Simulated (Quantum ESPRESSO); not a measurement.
**CrI2: parallel and opposed starts**

Wanted: the moments of CrI2 and the energy of each order that was tried.

Main program and level: Quantum ESPRESSO 7.5; PBEsol with U = 3.5 eV on Cr d (ortho-atomic projectors); plane waves with GBRV 1.5 PBEsol potentials, no spin-orbit coupling.

## Step 1: The starting structure

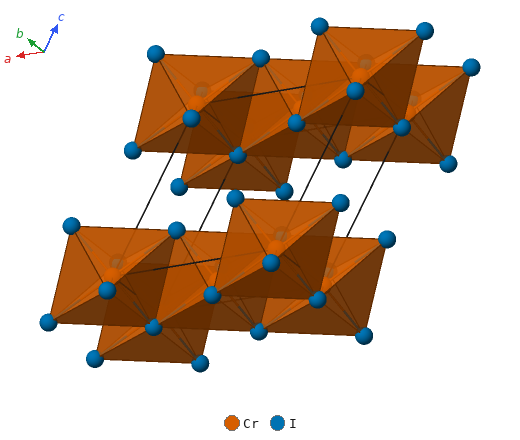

Start, viewed from a free direction; chromium orange, iodine blue. This picture shows the conventional cell, with its axes. Some periodic images of atoms are drawn too.

As a file:

```cif
data_structure
_symmetry_space_group_name_H-M 'C2/m'
_symmetry_Int_Tables_number 12
_cell_length_a 7.8709
_cell_length_b 3.9470
_cell_length_c 8.0964
_cell_angle_alpha 90.000
_cell_angle_beta 115.397
_cell_angle_gamma 90.000
_cell_volume 227.21
loop_
_atom_site_label
_atom_site_type_symbol
_atom_site_symmetry_multiplicity
_atom_site_Wyckoff_symbol
_atom_site_fract_x
_atom_site_fract_y
_atom_site_fract_z
_atom_site_occupancy
Cr1 Cr 2 a 0.00000 0.00000 0.00000 1
I1 I 4 i 0.27636 0.00000 0.77674 1
```

The cell comes from Materials Project 2023-11-01, a database of computed structures, and need not be the stable phase.

## Step 2: Run 1 (ferro +)

The signs are those of the starting moments on the seeded atoms, the atoms that are given a moment.

pw.in reads:

```
&CONTROL
  calculation = 'scf'
  prefix = 'pwscf'
  outdir = './tmp'
  pseudo_dir = './pseudo'
  disk_io = 'nowf'
/
&SYSTEM
  ibrav = 0
  nat = 3
  ntyp = 2
  ecutwfc = 40
  ecutrho = 280
  nbnd = 23
  occupations = 'smearing'
  smearing = 'fd'
  degauss = 0.00367493
  nspin = 2
  starting_magnetization(1) = 0.2143
  starting_magnetization(2) = 0
/
&ELECTRONS
  conv_thr = 6d-09
  electron_maxstep = 150
  mixing_beta = 0.3
/
ATOMIC_SPECIES
Cr     51.9961 cr_pbesol_v1.5.uspp.F.UPF
I     126.9045 i_pbesol_v1.uspp.F.UPF
CELL_PARAMETERS bohr
   7.4369264566   -3.7293423816    0.0000000000
   7.4369264566    3.7293423816    0.0000000000
  -6.5620645191    0.0000000000   13.8212603440
ATOMIC_POSITIONS crystal
Cr      0.0000000000    0.0000000000    0.0000000000
I       0.2763630000    0.2763630000    0.7767380000
I       0.7236370000    0.7236370000    0.2232620000
K_POINTS automatic
6 6 6 0 0 0
HUBBARD {ortho-atomic}
U Cr-3d 3.5000
```

Launch:

```
> OMP_NUM_THREADS=1 mpirun -n 4 pw.x -nk 4 -in pw.in > pw.out
```

The log of the run:

```text
Program PWSCF v.7.5 starts

     Message from routine setup:
     using ibrav=0 with symmetry is DISCOURAGED, use correct ibrav instead

     K-points division:     npool     =       4
     Subspace diagonalization in iterative solution of the eigenvalue problem:

     G-vector sticks info
     --------------------
     sticks:   dense  smooth     PW     G-vecs:    dense   smooth      PW
     Sum        1237     699    225                60647    26175    4593

     Using Slab Decomposition

     bravais-lattice index     =            0
     lattice parameter (alat)  =       8.3196  a.u.
     unit-cell volume          =     766.6610 (a.u.)^3
     number of atoms/cell      =            3
     number of atomic types    =            2
     number of electrons       =        28.00
     number of Kohn-Sham states=           23
     kinetic-energy cutoff     =      40.0000  Ry
     charge density cutoff     =     280.0000  Ry
     scf convergence threshold =      6.0E-09
     mixing beta               =       0.3000
     number of iterations used =            8  plain     mixing
     Exchange-correlation= SLA  PW   PSX  PSC
                           (   1   4  10   8   0   0   0)
     Hubbard projectors: ortho-atomic
     Hubbard parameters of DFT+U (Dudarev formulation) in eV:
     U(Cr-3d) =  3.5000

     Internal variables: lda_plus_u =T, lda_plus_u_kind = 0

     Internal variables: orbital_resolved =F, hub_pot_fix =F, apply_U = F

     celldm(1)=   8.319608  celldm(2)=   0.000000  celldm(3)=   0.000000
     celldm(4)=   0.000000  celldm(5)=   0.000000  celldm(6)=   0.000000

     crystal axes: (cart. coord. in units of alat)
               a(1) = (   0.893904  -0.448259   0.000000 )
               a(2) = (   0.893904   0.448259   0.000000 )
               a(3) = (  -0.788747   0.000000   1.661288 )

     reciprocal axes: (cart. coord. in units 2 pi/alat)
               b(1) = (  0.559344 -1.115426  0.265566 )
               b(2) = (  0.559344  1.115426  0.265566 )
               b(3) = ( -0.000000  0.000000  0.601943 )

     PseudoPot. # 1 for Cr read from file:
     cr_pbesol_v1.5.uspp.F.UPF
     Pseudo is Ultrasoft + core correction, Zval = 14.0
     Generated by new atomic code, or converted to UPF format
     Using radial grid of  857 points,  6 beta functions with:
                l(1) =   0
                l(2) =   0
                l(3) =   1
                l(4) =   1
                l(5) =   2
                l(6) =   2
     Q(r) pseudized with  8 coefficients,  rinner =    0.950   0.950   0.950
                                                       0.950   0.950

     PseudoPot. # 2 for I  read from file:
     i_pbesol_v1.uspp.F.UPF
     Pseudo is Ultrasoft + core correction, Zval =  7.0
     Generated by new atomic code, or converted to UPF format
     Using radial grid of  893 points,  6 beta functions with:
                l(1) =   0
                l(2) =   0
                l(3) =   1
                l(4) =   1
                l(5) =   2
                l(6) =   2
     Q(r) pseudized with  8 coefficients,  rinner =    1.500   1.500   1.500
                                                       1.500   1.500

     atomic species   valence    mass     pseudopotential
     Cr               14.00    51.99610     Cr( 1.00)
     I                 7.00   126.90450     I ( 1.00)

     Starting magnetic structure
     atomic species   magnetization
     Cr              0.214
     I               0.000

      4 Sym. Ops., with inversion, found

   Cartesian axes

     site n.     atom                  positions (alat units)
         1        Cr     tau(   1) = (   0.0000000   0.0000000   0.0000000  )
         2        I      tau(   2) = (  -0.1185660  -0.0000000   1.2903852  )
         3        I      tau(   3) = (   1.1176261   0.0000000   0.3709024  )

     number of k points=    68  Fermi-Dirac smearing, width (Ry)=  0.0037
                       cart. coord. in units 2pi/alat
        k(    1) = (   0.0000000   0.0000000   0.0000000), wk =   0.0046296
        k(    2) = (   0.0000000   0.0000000   0.1003238), wk =   0.0092593
        k(    3) = (   0.0000000   0.0000000   0.2006476), wk =   0.0092593
        k(    4) = (   0.0000000   0.0000000  -0.3009714), wk =   0.0046296
        k(    5) = (   0.0932241   0.1859043   0.0442610), wk =   0.0185185
        [... 63 further k-points ...]

     Dense  grid:    60647 G-vectors     FFT dimensions: (  45,  45,  81)

     Smooth grid:    26175 G-vectors     FFT dimensions: (  36,  36,  64)

     Check: negative core charge=   -0.000002
     Generating pointlists ...
     new r_m :   0.2571 (alat units)  2.1392 (a.u.) for type    1
     new r_m :   0.2571 (alat units)  2.1392 (a.u.) for type    2

     Initial potential from superposition of free atoms

     starting charge      26.9998, renormalised to      28.0000

     negative rho (up, down):  8.557E-04 5.526E-04

     STARTING HUBBARD OCCUPATIONS:

     =================== HUBBARD OCCUPATIONS ===================
     ------------------------ ATOM    1 ------------------------
     Tr[ns(  1)] (up, down, total) =   3.40000  0.00000  3.40000
     Atomic magnetic moment for atom   1 =   3.40000
     [... lines left out ...]
     Number of occupied Hubbard levels =    3.4000

     Atomic wfc used for Hubbard projectors are orthogonalized

     Starting wfcs are   18 randomized atomic wfcs +    5 random wfcs

     Self-consistent Calculation

     iteration #  1     ecut=    40.00 Ry     beta= 0.30
     Davidson diagonalization with overlap
     ethr =  1.00E-02,  avg # of iterations =  6.3

     =================== HUBBARD OCCUPATIONS ===================
     ------------------------ ATOM    1 ------------------------
     Tr[ns(  1)] (up, down, total) =   4.31263  0.24219  4.55482
     Atomic magnetic moment for atom   1 =   4.07044
     [... lines left out ...]
     Number of occupied Hubbard levels =    4.5548

     Threshold (ethr) on eigenvalues was too large:
     Diagonalizing with lowered threshold

     Davidson diagonalization with overlap
     ethr =  7.24E-04,  avg # of iterations =  1.7

     negative rho (up, down):  4.104E-04 9.305E-04

     total energy              =    -305.56608660 Ry
     estimated scf accuracy    <       0.21745597 Ry

     total magnetization       =     4.00 Bohr mag/cell
     absolute magnetization    =     4.39 Bohr mag/cell

     iteration #  2     ecut=    40.00 Ry     beta= 0.30
     Davidson diagonalization with overlap
     ethr =  7.77E-04,  avg # of iterations =  2.3

     negative rho (up, down):  2.208E-05 1.281E-03

     total energy              =    -305.60237828 Ry
     estimated scf accuracy    <       0.03914007 Ry

     total magnetization       =     4.00 Bohr mag/cell
     absolute magnetization    =     4.30 Bohr mag/cell

     iteration #  3     ecut=    40.00 Ry     beta= 0.30
     Davidson diagonalization with overlap
     ethr =  1.40E-04,  avg # of iterations =  3.0

     negative rho (up, down):  0.000E+00 1.832E-03

     total energy              =    -305.61150424 Ry
     estimated scf accuracy    <       0.01447997 Ry

     total magnetization       =     4.00 Bohr mag/cell
     absolute magnetization    =     4.39 Bohr mag/cell

     [... further iterations left out ...]

     iteration #  9     ecut=    40.00 Ry     beta= 0.30
     Davidson diagonalization with overlap
     ethr =  1.69E-08,  avg # of iterations =  2.5

     negative rho (up, down):  0.000E+00 4.451E-03

     total energy              =    -305.61816945 Ry
     estimated scf accuracy    <       0.00000017 Ry

     total magnetization       =     4.00 Bohr mag/cell
     absolute magnetization    =     4.45 Bohr mag/cell

     iteration # 10     ecut=    40.00 Ry     beta= 0.30
     Davidson diagonalization with overlap
     ethr =  6.03E-10,  avg # of iterations =  3.3

     negative rho (up, down):  0.000E+00 4.450E-03

     total energy              =    -305.61816980 Ry
     estimated scf accuracy    <       0.00000002 Ry

     total magnetization       =     4.00 Bohr mag/cell
     absolute magnetization    =     4.45 Bohr mag/cell

     iteration # 11     ecut=    40.00 Ry     beta= 0.30
     Davidson diagonalization with overlap
     ethr =  5.68E-11,  avg # of iterations =  2.7

     negative rho (up, down):  0.000E+00 4.449E-03

     total energy              =    -305.61816994 Ry
     estimated scf accuracy    <          8.3E-09 Ry

     total magnetization       =     4.00 Bohr mag/cell
     absolute magnetization    =     4.45 Bohr mag/cell

     iteration # 12     ecut=    40.00 Ry     beta= 0.30
     Davidson diagonalization with overlap
     ethr =  2.97E-11,  avg # of iterations =  2.0

     negative rho (up, down):  0.000E+00 4.449E-03

     Magnetic moment per site  (integrated on atomic sphere of radius R)
     atom   1 (R=0.257)  charge= 12.3910  magn=  3.7666
     atom   2 (R=0.257)  charge=  4.1796  magn= -0.0675
     atom   3 (R=0.257)  charge=  4.1796  magn= -0.0675

     End of self-consistent calculation

     =================== HUBBARD OCCUPATIONS ===================
     ------------------------ ATOM    1 ------------------------
     Tr[ns(  1)] (up, down, total) =   4.28622  0.21127  4.49748
     Atomic magnetic moment for atom   1 =   4.07495
     [... lines left out ...]
     Number of occupied Hubbard levels =    4.4975

     Number of k-points >= 100: set verbosity='high' to print the bands.

     the Fermi energy is     4.1822 ev

!    total energy              =    -305.61817007 Ry
     estimated scf accuracy    <          1.8E-09 Ry
     smearing contrib. (-TS)   =      -0.00000001 Ry
     internal energy E=F+TS    =    -305.61817006 Ry

     The total energy is F=E-TS. E is the sum of the following terms:
     one-electron contribution =    -187.11109187 Ry
     hartree contribution      =     100.63369381 Ry
     xc contribution           =    -118.17742468 Ry
     ewald contribution        =    -101.02754725 Ry
     Hubbard energy            =       0.06419994 Ry

     total magnetization       =     4.00 Bohr mag/cell
     absolute magnetization    =     4.45 Bohr mag/cell

     convergence has been achieved in  12 iterations

=------------------------------------------------------------------------------=
   JOB DONE.
=------------------------------------------------------------------------------=
```

Run time: 55 s. Hardware: 4 MPI ranks of Arm Neoverse V2, shared host; peak memory 0.71 GiB.

Spin moment in the atom's sphere by atom:

```csv
atom,spin moment in the atom's sphere (μB)
Cr1,3.77
I2,-0.07
I3,-0.07
```

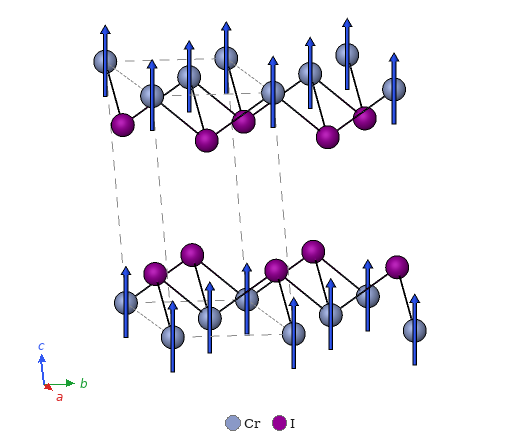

Spin moment in the atom's sphere as arrows, the longest 3.77 μB. Up and down stand for the sign. Arrows give size and sign along the axis of quantisation, drawn up and down the page. 1×2×1 conventional cells are drawn. Some periodic images of atoms are drawn too.

Read from the output:

| Quantity | Value |
| --- | --- |
| smearing term TS | 1.17e-7 eV |
| magnetization | 4 μB |
| absolute magnetization | 4.452 μB |
| final state | ferromagnetic |

(Part 1 of 3 ends here.)

[Logs and program files are shortened in this print: banners, set-up blocks, solver, clock and traceback lines can be left out without a mark of their own.]

[Logs are printed without paths, hosts, clocks, repeated set-up lines and the standing remarks that a program may print on its own settings, such as how far it seeks lower states.]

[Hosts, paths, dates, database ids (printed as entryN), source tags and the programs' standing remarks are cut or masked in the printed files.]

[Where a cell is said to come from a database of computed structures, the database is the Materials Project.]
